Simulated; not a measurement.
Consider Ru₄F (slab).

The calculation's input:

```
crystal:
  lattice:
    - [2.7197977463, 0.0, 0.0]
    - [-1.3598988731, 2.3554139414, 0.0]
    - [0.0, 0.0, 23.3663388859]
  atoms:
    - { symbol: Ru, position: [0.6666666667, 0.3333333333, 0.1711864242] }
    - { symbol: Ru, position: [0.3333333333, 0.6666666667, 0.2631276517] }
    - { symbol: Ru, position: [0.6666666667, 0.3333333333, 0.3547465179] }
    - { symbol: Ru, position: [0.3333333333, 0.6666666667, 0.4436441214] }
    - { symbol: F, position: [0.5555555556, 0.4444444444, 0.5758856341], spin: 1.0 }
basis:
  ecutwfc: 420
kpoints:
  mp_grid: { grid: [12, 12, 1] }
hamiltonian:
  xc: pbe
  pseudopotentials: { kind: paw, paw: { folder: soft_1 } }
scf:
  occupations: { method: gaussian, width: 0.1 }
output:
  forces: true
  eigenvalues: true
  populations: true
  write_density: true
  write_potential: true
  elf: true
  volumetric_format: npy
magnetization:
  spin_polarized: true
efield:
  axis: 3
  dipole_correction: true
  ramp_width: 0.04
```

Run with:

```sh
dft run input.yaml --threads 1 --pin off --max-ram 3072MiB --backend cpu --events-out ev --progress --plain --runs-dir out
```

A point of a scan over the structure, not its minimum; not relaxed (largest force 0.7 eV/Å); PAW files of the earlier set (soft_1); spin-polarised.

Theory: DFT PBE, scalar-relativistic, plane waves, PAW.

### Predict the valence pseudo-density, electron localisation function and spin density between the atoms.

Ru–Ru (2.60 Å): ρ is about 0.47 e/Å³ halfway; the ELF is about 0.35 at the midpoint.
Ru–Ru (2.65 Å): ρ at the midpoint is about 0.43 e/Å³; the ELF is about 0.35 at the midpoint.
The spin density sits on F: +0.8 μB in one cell of 5 atoms: a single local moment. The cell of the calculation (5 atoms) carries 0.8 μB of net spin moment.

### Metal or insulator at this level of theory?

It is gapless in this calculation (a metal or semimetal).

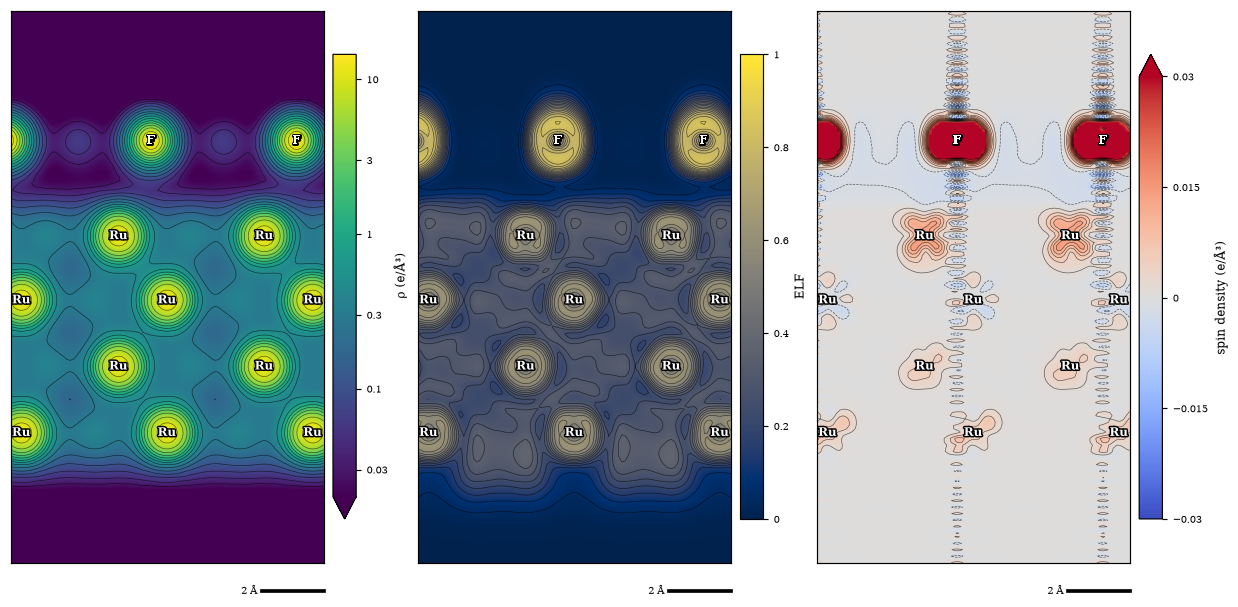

Computed valence pseudo-density, electron localisation function and spin density on the (110) plane of the calculation cell, a cut from vacuum to vacuum, in this order. 

The PBE single point behind this (5 atoms in its input) took 2 min of wall time on one thread of Arm Neoverse V2, with a peak memory of 0.61 GiB. The host was shared with other jobs. The program was a development build.
